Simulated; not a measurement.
# CH2N (quartet): correlated methods under varied settings at angle C2–N1–H3 = 142.5°

What do other methods, bases and active spaces give for CH2N (quartet) at this geometry, and how long do they take?

Method: the settings change from run to run; program: unnamed code, Gaussian basis.

## (1) The system

The geometry derives from a PBE0/def2-TZVP stationary point (not a proven minimum). One angle is set to the value named; bond lengths are kept.

4 atoms, charge 0, spin multiplicity 4.

Atoms are counted from 1 here; the program's logs count them from 0.

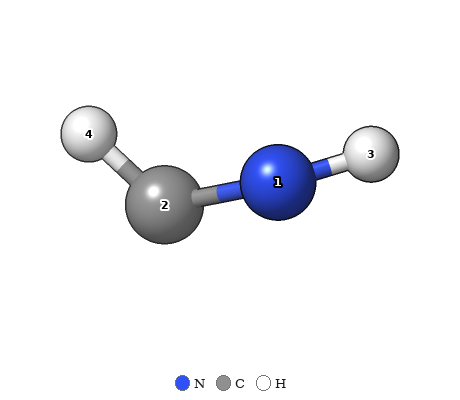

The structure; nitrogen blue, carbon grey, hydrogen white; atoms are numbered from 1 in the order of the file.

## (2) BCCD(T) on UHF/6-31G*

in.yaml

```yaml
crystal:
  periodic: [false, false, false]
  atoms:
    - {symbol: N, position_ang: [-0.070093, 0.064237, 0.650841]}
    - {symbol: C, position_ang: [0.159884, -0.096811, -0.755193]}
    - {symbol: H, position_ang: [-0.317959, 0.764223, 1.361863]}
    - {symbol: H, position_ang: [-0.613193, -0.503276, -1.407240]}
basis:
  gaussian: {orbitals: "6-31G*"}
magnetization: {spin_polarized: true, initial_magnetization: 3}
correlation: {method: bccd_t, electrons: valence, diis_vectors: 2}
```

Run with:

```
$ dft run in.yaml --threads 1 --pin off --events-out ev --progress --plain --max-ram 2393MiB
```

The program printed (excerpt; [...] marks lines left out):

```text
Functional definition: HF
  name "HF"
  cite "Fock, Z. Phys. 61, 126 (1930) doi:10.1007/BF01340294"
  parent pbe
[...]
346 factors; integrals over basis functions are off by at most 7.3e-4 eV
[...]
mean field -2538.37681651 eV, -93.2836274331 hartree, gradient 9.3e-7 eV, S^2 3.765649; 6 other end points of the search recorded, 0 dependent functions left out
determinant -2538.37681651 eV, -93.2836274331 hartree, with singles and doubles -2544.84568411 eV, -93.5213539327 hartree
determinant -2537.74630775 eV, -93.2604566636 hartree, with singles and doubles -2544.24356409 eV, -93.4992264301 hartree
2 core orbitals not correlated: weight in the atoms' cores, before any rotation towards them, 1.000 or more for the frozen orbitals, at most 0.000 for the correlated occupied ones
reference -2538.37681651 eV, -93.2836274331 hartree; 7, 4 occupied and 25, 28 virtual orbitals, 346 factors
second order -5.66947506 eV of doubles, -0.00000000 eV of singles
cycle   1  -6.45952052 eV  change    9.3e-3 eV  update   7.1e-3
[...]
cycle  13  -6.45854181 eV  change   -2.3e-6 eV  update   1.4e-5
perturbative correction -0.15703375 eV, -0.0057708839 hartree
Total energy: -2544.99239207 eV, -93.5267453506 hartree
```

Wall time 1.2 s (1 thread of Arm Neoverse V1, shared host).

From the report: ⟨S²⟩ of the determinant 3.766 (pure quartet: 3.75); correlation -6.6156 eV; largest double amplitude 0.03.

## (3) NEVPT2(3,5)/cc-pVDZ

in.yaml: that of step 2 with these lines changed.

```diff
@@ -8,4 +8,4 @@
 basis:
-  gaussian: {orbitals: "6-31G*"}
-magnetization: {spin_polarized: true, initial_magnetization: 3}
-correlation: {method: bccd_t, electrons: valence, diis_vectors: 2}
+  gaussian: {orbitals: cc-pVDZ}
+magnetization: {spin_polarized: false, initial_magnetization: 3}
+correlation: {method: sc_nevpt2, electrons: all, active_space: {window: {electrons: 3, orbitals: 5}}}
```

The command is unchanged.

The program printed:

```text
Functional definition: HF
  name "HF"
  cite "Fock, Z. Phys. 61, 126 (1930) doi:10.1007/BF01340294"
  parent pbe
  exchange = exact_x
  correlation = 0
359 factors; integrals over basis functions are off by at most 1.0e-3 eV
mean field evaluation 1: about -2537.0984 eV, gradient 1.3e1 eV
mean field evaluation 2: about -2537.0990 eV, gradient 1.3e1 eV
mean field evaluation 4: about -2538.3898 eV, gradient 1.4e0 eV
mean field evaluation 8: about -2538.4567 eV, gradient 2.5e-1 eV
mean field evaluation 16: about -2538.3537 eV, gradient 1.5e0 eV
mean field -2538.47441398 eV, -93.2872140740 hartree, gradient 5.3e-6 eV, S^2 3.750000; 4 other end points of the search recorded, 0 dependent functions left out
reference -2538.47441398 eV, -93.2872140740 hartree; 9, 6 occupied and 29, 32 virtual orbitals, 359 factors
state -2538.56975310 eV, -93.2907177219 hartree
state -2538.56975310 eV, -93.2907177219 hartree; corrected -2544.71448489 eV, -93.5165324504 hartree
Total energy: -2544.71448489 eV, -93.5165324504 hartree
```

Wall time 0.72 s (1 thread of Arm Neoverse V1, shared host).

From the report: 10 determinants; active occupations 1.00, 1.00, 1.00, 0.00, 0.00.

## (4) CASSCF(5,5)/cc-pVDZ

in.yaml: that of step 3 with these lines changed.

```diff
@@ -10,2 +10,3 @@
 magnetization: {spin_polarized: false, initial_magnetization: 3}
-correlation: {method: sc_nevpt2, electrons: all, active_space: {window: {electrons: 3, orbitals: 5}}}
+correlation: {active_space: {window: {electrons: 5, orbitals: 5}, states: [{multiplicity: 4, weights: [1, 1]}, {multiplicity: 6, weights: [1]}]}}
+accuracy: high
```

The command is unchanged.

The program printed:

```text
Functional definition: HF
  name "HF"
  cite "Fock, Z. Phys. 61, 126 (1930) doi:10.1007/BF01340294"
  parent pbe
  exchange = exact_x
  correlation = 0
799 factors; integrals over basis functions are off by at most 2.8e-9 eV
mean field evaluation 1: about -2537.0984 eV, gradient 1.3e1 eV
mean field evaluation 2: about -2537.0990 eV, gradient 1.3e1 eV
mean field evaluation 4: about -2538.3899 eV, gradient 1.4e0 eV
mean field evaluation 8: about -2538.4568 eV, gradient 2.5e-1 eV
mean field evaluation 16: about -2538.4744 eV, gradient 4.2e-8 eV
mean field evaluation 32: about -2538.4733 eV, gradient 9.4e-2 eV
mean field -2538.47444985 eV, -93.2872153923 hartree, gradient 4.2e-8 eV, S^2 3.750000; 4 other end points of the search recorded, 0 dependent functions left out
reference -2538.47444985 eV, -93.2872153923 hartree; 9, 6 occupied and 29, 32 virtual orbitals, 799 factors
state -2538.34347468 eV, -93.2824021436 hartree
state -2537.74120302 eV, -93.2602690681 hartree
state -2531.59442990 eV, -93.0343793225 hartree
Total energy: -2535.89303587 eV, -93.1923501781 hartree
```

Run time: 0.63 s. Hardware: 1 thread of Arm Neoverse V1, shared host.

From the report: 25 determinants; active occupations 1.33, 1.33, 1.00, 1.00, 0.34.

## (5) CCSDT(Q)/STO-3G

in.yaml

```yaml
crystal:
  periodic: [false, false, false]
  atoms:
    - {symbol: N, position_ang: [-0.070093, 0.064237, 0.650841]}
    - {symbol: C, position_ang: [0.159884, -0.096811, -0.755193]}
    - {symbol: H, position_ang: [-0.317959, 0.764223, 1.361863]}
    - {symbol: H, position_ang: [-0.613193, -0.503276, -1.407240]}
basis:
  gaussian: {orbitals: STO-3G}
magnetization: {spin_polarized: false, initial_magnetization: 3}
hamiltonian: {xc: {name: r2SCAN}}
correlation: {method: ccsdt_q, electrons: outside_noble_gas, diis_vectors: 4}
```

The command is unchanged.

The program printed (excerpt; [...] marks lines left out):

```text
Functional definition: r2SCAN
  name "r2SCAN"
  cite "Furness, Kaplan, Ning, Perdew & Sun, J. Phys. Chem. Lett. 11, 8208 (2020) doi:10.1021/acs.jpclett.0c02405"
  cite "Furness, Kaplan, Ning, Perdew & Sun, J. Phys. Chem. Lett. 11, 9248 (2020) doi:10.1021/acs.jpclett.0c03077"
  parent r2scan
[...]
186 factors; integrals over basis functions are off by at most 3.9e-8 eV
[...]
mean field -2517.98217958 eV, -92.5341383499 hartree, gradient 7.8e-7 eV, S^2 3.750000; 2 other end points of the search recorded, 0 dependent functions left out
[...]
2 core orbitals not correlated: weight in the atoms' cores, before any rotation towards them, 1.000 or more for the frozen orbitals, at most 0.000 for the correlated occupied ones
reference -2505.64525562 eV, -92.0807647565 hartree; 7, 4 occupied and 3, 6 virtual orbitals, 186 factors
second order -1.54442356 eV of doubles, -0.16093739 eV of singles
cycle   1  -2.07432306 eV  change   -3.7e-1 eV  update   5.1e-2
[...]
cycle  29  -2.36801089 eV  change   -2.5e-7 eV  update   7.3e-7
perturbative correction -0.00066847 eV, -0.0000245660 hartree
Total energy: -2508.01393498 eV, -92.1678121177 hartree
```

Wall time 1.7 s (1 thread of Arm Neoverse V1, shared host).

From the report: correlation -2.3687 eV; T1 0.031; largest double amplitude 0.04. The orbitals are Kohn-Sham ones, so correlation energy and T1 don't compare with those on Hartree-Fock orbitals.

## (6) CCSD(T) on ROHF/cc-pVDZ

in.yaml: that of step 5 with these lines changed.

```diff
@@ -8,5 +8,6 @@
 basis:
-  gaussian: {orbitals: STO-3G}
+  gaussian: {orbitals: cc-pVDZ}
 magnetization: {spin_polarized: false, initial_magnetization: 3}
-hamiltonian: {xc: {name: r2SCAN}}
-correlation: {method: ccsdt_q, electrons: outside_noble_gas, diis_vectors: 4}
+correlation: {method: ccsd_t, electrons: outside_noble_gas}
+scf: {lower_state_search: full}
+output: {forces: true}
```

The command is unchanged.

The program printed (excerpt; [...] marks lines left out):

```text
Functional definition: HF
  name "HF"
  cite "Fock, Z. Phys. 61, 126 (1930) doi:10.1007/BF01340294"
  parent pbe
[...]
359 factors; integrals over basis functions are off by at most 1.0e-3 eV
[...]
mean field -2538.47441398 eV, -93.2872140740 hartree, gradient 5.3e-6 eV, S^2 3.750000; 11 other end points of the search recorded, 0 dependent functions left out
[...]
determinant -2538.47441398 eV, -93.2872140740 hartree, with singles and doubles -2545.45480628 eV, -93.5437387597 hartree
determinant -2537.85125959 eV, -93.2643135727 hartree, with singles and doubles -2544.88127676 eV, -93.5226619385 hartree
2 core orbitals not correlated: weight in the atoms' cores, before any rotation towards them, 1.000 or more for the frozen orbitals, at most 0.000 for the correlated occupied ones
reference -2538.47441398 eV, -93.2872140740 hartree; 7, 4 occupied and 29, 32 virtual orbitals, 359 factors
second order -6.00570590 eV of doubles, -0.13717460 eV of singles
cycle   1  -6.98037676 eV  change    1.6e-5 eV  update   2.0e-3
[...]
cycle  14  -6.98234838 eV  change   -3.9e-7 eV  update   2.2e-7
perturbative correction -0.16173709 eV, -0.0059437285 hartree
[...]
Total energy: -2545.61849945 eV, -93.5497543727 hartree
Atom 0 at    -0.070093     0.064237     0.650841 Å, force     0.277938    -2.257715     0.989199 eV/Å
Atom 1 at     0.159884    -0.096811    -0.755193 Å, force     0.201315     1.366306     0.408385 eV/Å
Atom 2 at    -0.317959     0.764223     1.361863 Å, force    -0.073205     1.072634    -1.193538 eV/Å
Atom 3 at    -0.613193    -0.503276    -1.407240 Å, force    -0.406048    -0.181225    -0.204046 eV/Å
Dipole moment:    -0.152395     0.177087     0.137502 e Å
```

It took 3.2 s on 1 thread of Arm Neoverse V1, shared host.

From the report: correlation -7.1441 eV; T1 0.030; largest double amplitude 0.02.

## (7) BCCD/6-31G*

in.yaml

```yaml
crystal:
  periodic: [false, false, false]
  atoms:
    - {symbol: N, position_ang: [-0.070093, 0.064237, 0.650841]}
    - {symbol: C, position_ang: [0.159884, -0.096811, -0.755193]}
    - {symbol: H, position_ang: [-0.317959, 0.764223, 1.361863]}
    - {symbol: H, position_ang: [-0.613193, -0.503276, -1.407240]}
basis:
  gaussian: {orbitals: "6-31G*"}
magnetization: {spin_polarized: true, initial_magnetization: 3}
hamiltonian: {xc: {name: r2SCAN}, pseudopotentials: {relativity: none}}
correlation: {method: bccd, electrons: outside_noble_gas}
scf: {lower_state_search: off}
```

Same command.

The program printed (excerpt; [...] marks lines left out):

```text
Functional definition: r2SCAN
  name "r2SCAN"
  cite "Furness, Kaplan, Ning, Perdew & Sun, J. Phys. Chem. Lett. 11, 8208 (2020) doi:10.1021/acs.jpclett.0c02405"
  cite "Furness, Kaplan, Ning, Perdew & Sun, J. Phys. Chem. Lett. 11, 9248 (2020) doi:10.1021/acs.jpclett.0c03077"
  parent r2scan
[...]
346 factors; integrals over basis functions are off by at most 7.3e-4 eV
[...]
mean field -2550.97715987 eV, -93.7466815107 hartree, gradient 5.7e-6 eV, S^2 3.758455; 0 other end points of the search recorded, 0 dependent functions left out
2 core orbitals not correlated: weight in the atoms' cores, before any rotation towards them, 1.000 or more for the frozen orbitals, at most 0.000 for the correlated occupied ones
reference -2538.09226683 eV, -93.2731704253 hartree; 7, 4 occupied and 25, 28 virtual orbitals, 346 factors
second order -5.96826316 eV of doubles, -0.16495222 eV of singles
cycle   1  -6.48949973 eV  change   -3.6e-1 eV  update   5.5e-2
[...]
cycle  15  -6.71322378 eV  change    9.1e-6 eV  update   6.4e-6
Total energy: -2544.80549061 eV, -93.5198768487 hartree
Checks for a lower state left out: stability, starts, cluster_reference, orbital_swaps, neighbouring_geometries, increment
```

Run time: 1.8 s. Hardware: 1 thread of Arm Neoverse V1, shared host.

From the report: ⟨S²⟩ of the determinant 3.758 (pure quartet: 3.75); correlation -6.7132 eV; largest double amplitude 0.03. The orbitals are Kohn-Sham ones, so correlation energy and T1 don't compare with those on Hartree-Fock orbitals.

## (8) HF/STO-3G

in.yaml

```yaml
crystal:
  periodic: [false, false, false]
  atoms:
    - {symbol: N, position_ang: [-0.070093, 0.064237, 0.650841]}
    - {symbol: C, position_ang: [0.159884, -0.096811, -0.755193]}
    - {symbol: H, position_ang: [-0.317959, 0.764223, 1.361863]}
    - {symbol: H, position_ang: [-0.613193, -0.503276, -1.407240]}
basis:
  gaussian: {orbitals: STO-3G}
magnetization: {spin_polarized: false, initial_magnetization: 3}
hamiltonian: {xc: hf}
accuracy: high
output: {forces: true, orbitals: {seedname: orbitals}}
```

Launched as before.

The program printed (excerpt; [...] marks lines left out):

```text
Functional definition: HF
  name "HF"
  cite "Fock, Z. Phys. 61, 126 (1930) doi:10.1007/BF01340294"
  parent pbe
[...]
188 factors; integrals over basis functions are off by at most 2.9e-8 eV
[...]
mean field -2505.89243366 eV, -92.0898483821 hartree, gradient 2.8e-8 eV, S^2 3.750000; 1 other end points of the search recorded, 0 dependent functions left out
[...]
reference -2505.89243366 eV, -92.0898483821 hartree; 9, 6 occupied and 3, 6 virtual orbitals, 188 factors
Total energy: -2505.89243366 eV, -92.0898483821 hartree
Atom 0 at    -0.070093     0.064237     0.650841 Å, force     0.501916    -3.619929     2.298549 eV/Å
Atom 1 at     0.159884    -0.096811    -0.755193 Å, force     0.126995     1.598808    -0.981821 eV/Å
Atom 2 at    -0.317959     0.764223     1.361863 Å, force    -0.381484     1.974413    -1.456125 eV/Å
Atom 3 at    -0.613193    -0.503276    -1.407240 Å, force    -0.247427     0.046708     0.139397 eV/Å
Dipole moment:    -0.066105     0.225444    -0.011688 e Å
```

Wall time 0.12 s (1 thread of Arm Neoverse V1, shared host).

## (9) HF/cc-pVDZ

in.yaml: that of step 8 with these lines changed.

```diff
@@ -8,6 +8,6 @@
 basis:
-  gaussian: {orbitals: STO-3G}
-magnetization: {spin_polarized: false, initial_magnetization: 3}
+  gaussian: {orbitals: cc-pVDZ}
+magnetization: {spin_polarized: true, initial_magnetization: 3}
 hamiltonian: {xc: hf}
-accuracy: high
+scf: {lower_state_search: off}
 output: {forces: true, orbitals: {seedname: orbitals}}
```

The command is unchanged.

The program printed (excerpt; [...] marks lines left out):

```text
Functional definition: HF
  name "HF"
  cite "Fock, Z. Phys. 61, 126 (1930) doi:10.1007/BF01340294"
  parent pbe
[...]
359 factors; integrals over basis functions are off by at most 1.0e-3 eV
[...]
mean field -2538.68995692 eV, -93.2951351310 hartree, gradient 9.8e-6 eV, S^2 3.766428; 0 other end points of the search recorded, 0 dependent functions left out
[...]
reference -2538.68995692 eV, -93.2951351310 hartree; 9, 6 occupied and 29, 32 virtual orbitals, 359 factors
Total energy: -2538.68995692 eV, -93.2951351310 hartree
Atom 0 at    -0.070093     0.064237     0.650841 Å, force     0.245929    -1.768221     1.240175 eV/Å
Atom 1 at     0.159884    -0.096811    -0.755193 Å, force    -0.473711     1.195697     0.576211 eV/Å
Atom 2 at    -0.317959     0.764223     1.361863 Å, force     0.122979     0.470306    -1.968592 eV/Å
Atom 3 at    -0.613193    -0.503276    -1.407240 Å, force     0.104804     0.102217     0.152206 eV/Å
Dipole moment:    -0.141439     0.199893     0.056744 e Å
Checks for a lower state left out: stability, starts, cluster_reference, orbital_swaps, neighbouring_geometries, increment
```

Wall time 0.21 s (1 thread of Arm Neoverse V1, shared host).

From the report: ⟨S²⟩ of the determinant 3.766 (pure quartet: 3.75).

## (10) BCCD on ROHF/cc-pVDZ

in.yaml: that of step 9 with these lines changed.

```diff
@@ -9,5 +9,5 @@
   gaussian: {orbitals: cc-pVDZ}
-magnetization: {spin_polarized: true, initial_magnetization: 3}
-hamiltonian: {xc: hf}
-scf: {lower_state_search: off}
-output: {forces: true, orbitals: {seedname: orbitals}}
+magnetization: {spin_polarized: false, initial_magnetization: 3}
+correlation: {method: bccd, electrons: valence}
+accuracy: high
+output: {forces: true}
```

Same command.

The program printed (excerpt; [...] marks lines left out):

```text
Functional definition: HF
  name "HF"
  cite "Fock, Z. Phys. 61, 126 (1930) doi:10.1007/BF01340294"
  parent pbe
[...]
799 factors; integrals over basis functions are off by at most 2.8e-9 eV
[...]
mean field -2538.47444985 eV, -93.2872153923 hartree, gradient 4.2e-8 eV, S^2 3.750000; 6 other end points of the search recorded, 0 dependent functions left out
[...]
determinant -2538.47444985 eV, -93.2872153923 hartree, with singles and doubles -2545.45482991 eV, -93.5437396279 hartree
determinant -2537.85129640 eV, -93.2643149253 hartree, with singles and doubles -2544.88130336 eV, -93.5226629159 hartree
2 core orbitals not correlated: weight in the atoms' cores, before any rotation towards them, 1.000 or more for the frozen orbitals, at most 0.000 for the correlated occupied ones
reference -2538.47444985 eV, -93.2872153923 hartree; 7, 4 occupied and 29, 32 virtual orbitals, 799 factors
second order -6.00571000 eV of doubles, -0.13717477 eV of singles
cycle   1  -6.97584904 eV  change    4.5e-3 eV  update   9.5e-3
[...]
cycle  30  -6.97411776 eV  change   2.4e-11 eV  update  5.3e-10
[...]
Total energy: -2545.44856761 eV, -93.5435094926 hartree
Atom 0 at    -0.070093     0.064237     0.650841 Å, force     0.289145    -2.216646     0.949963 eV/Å
Atom 1 at     0.159884    -0.096811    -0.755193 Å, force     0.114341     1.357198     0.498086 eV/Å
Atom 2 at    -0.317959     0.764223     1.361863 Å, force    -0.051764     1.014791    -1.269107 eV/Å
Atom 3 at    -0.613193    -0.503276    -1.407240 Å, force    -0.351722    -0.155342    -0.178942 eV/Å
Dipole moment:    -0.152121     0.180367     0.128669 e Å
```

It took 9 s on 1 thread of Arm Neoverse V1, shared host.

From the report: correlation -6.9741 eV; largest double amplitude 0.03.

## (11) The runs in one table

Where basis and cores are those of an earlier UCCSDT(Q)/cc-pVDZ run (-2545.6541 eV), and the state is the same kind, the miss against it is given.

| level | correlated | functions | energy (eV) | from UCCSDT(Q) (meV) | time |
| --- | --- | --- | --- | --- | --- |
| BCCD(T) on UHF/6-31G* | valence | 34 | -2544.9924 |  | 1.2 s |
| NEVPT2(3,5)/cc-pVDZ | all | 38 | -2544.7145 |  | 0.72 s |
| CASSCF(5,5)/cc-pVDZ (mean of several states) |  | 38 | -2535.8930 |  | 0.63 s |
| CCSDT(Q)/STO-3G (on r2SCAN orbitals) | outside noble gas | 12 | -2508.0139 |  | 1.7 s |
| CCSD(T) on ROHF/cc-pVDZ | outside noble gas | 38 | -2545.6185 | 35.6 | 3.2 s |
| BCCD/6-31G* (on r2SCAN orbitals, relativity set) | outside noble gas | 34 | -2544.8055 |  | 1.8 s |
| HF/STO-3G |  | 12 | -2505.8924 |  | 0.12 s |
| HF/cc-pVDZ |  | 38 | -2538.6900 | 6964.2 | 0.21 s |
| BCCD on ROHF/cc-pVDZ | valence | 38 | -2545.4486 | 205.6 | 9 s |

## (12) What came out

| quantity | value |
| --- | --- |
| runs | 9 |
| quickest | HF/STO-3G, 0.12 s |
| slowest | BCCD on ROHF/cc-pVDZ, 9 s |
| nearest to UCCSDT(Q) | CCSD(T) on ROHF/cc-pVDZ (+35.6 meV) |

In words: Total energies in different bases or with other cores can't be set against each other. BCCD on ROHF/cc-pVDZ took 75 times as long as HF/STO-3G. Among the comparable runs the misses span +36 to +6964 meV.
